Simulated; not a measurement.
# Sr vacancy in SrAl₂S₄: how the atoms around it move

A Sr vacancy in SrAl₂S₄, a crystal with space group Cccm: neutral, in a supercell of 55 atoms whose total spin moment was set to 2 μB. The atoms were relaxed with PBEsol.

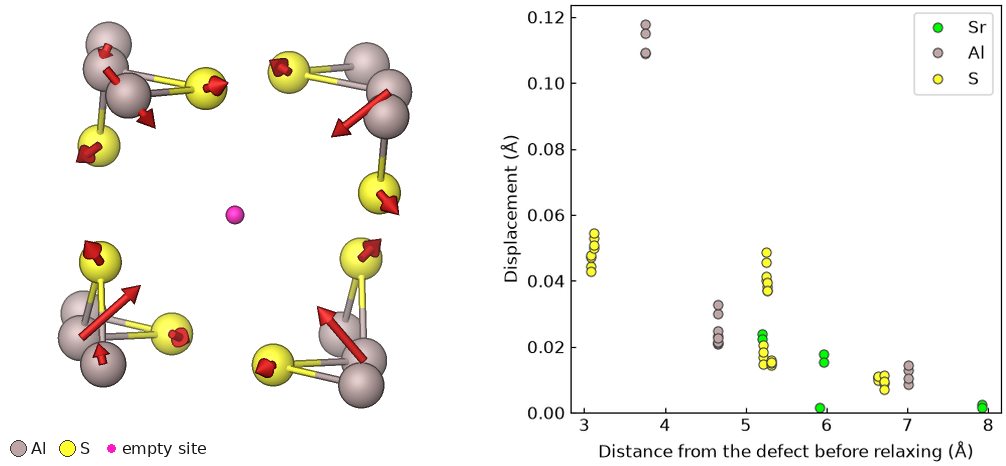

Left: the surroundings of the defect before relaxing, with arrows 13 times as long as the displacements. Right: how far each atom moves.

The nearest neighbours of the empty site are eight S. Their distance from it grows from 3.09 to 3.12 Å on average. Most of their motion is sideways. The largest displacement is 0.12 Å; beyond 5.9 Å, half the shortest distance between a defect and its periodic image, no atom moves by more than 0.02 Å.

Run time: 1.7 min on 4 threads of Arm Neoverse V1, shared host (relaxation of atoms, PBEsol, spin-polarised, Sr7Al16S32, 55 atoms, k-mesh 1×1×1, cutoff 420 eV).
